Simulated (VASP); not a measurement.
# Density of states of GaN by r²SCAN and r²SCAN with spin–orbit coupling

GaN in the cubic space group F4̄3m, a = 4.507 Å. The same cell was run in VASP with r²SCAN and r²SCAN with spin–orbit coupling. Each set counts from its own valence-band top. Curves are smoothed (Gaussian, σ = 0.1 eV). Projections count the spheres around the atoms, so they don't add up to the total.

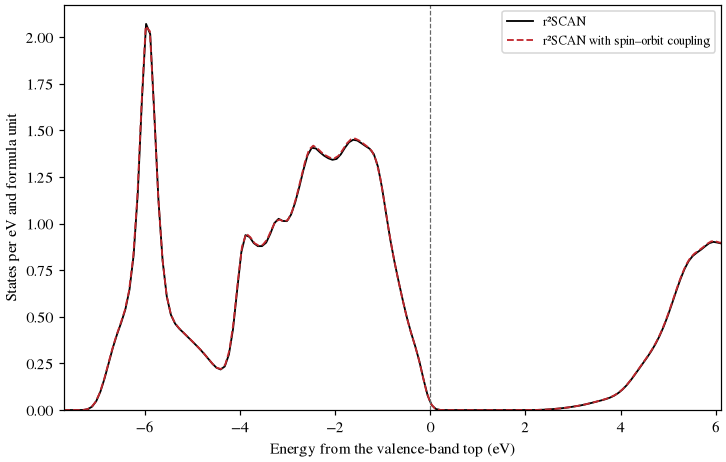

Means are taken over the group of filled bands that holds most of a shell.

```
                          level  gap (eV)  mean energy of filled N p (eV)
                         r²SCAN      2.12                           −2.79
r²SCAN with spin–orbit coupling      2.12                           −2.80
```

The gaps agree to within 0.03 eV. The mean energies in the table differ by less than 0.1 eV. A mean energy doesn't show how spin–orbit coupling splits a shell; the curves do.

Unless a measurement is named, the values are calculated.

Run times and hardware (VASP, SCF and DOS, GaN, 2 atoms, k-mesh 8×8×8, cutoff 520 eV), all on 2 MPI ranks of Intel Xeon Platinum 8488C (Sapphire Rapids), shared host:

| level | wall time |
| --- | --- |
| r2SCAN | 19 s |
| r2SCAN, spin-orbit | 85 s |
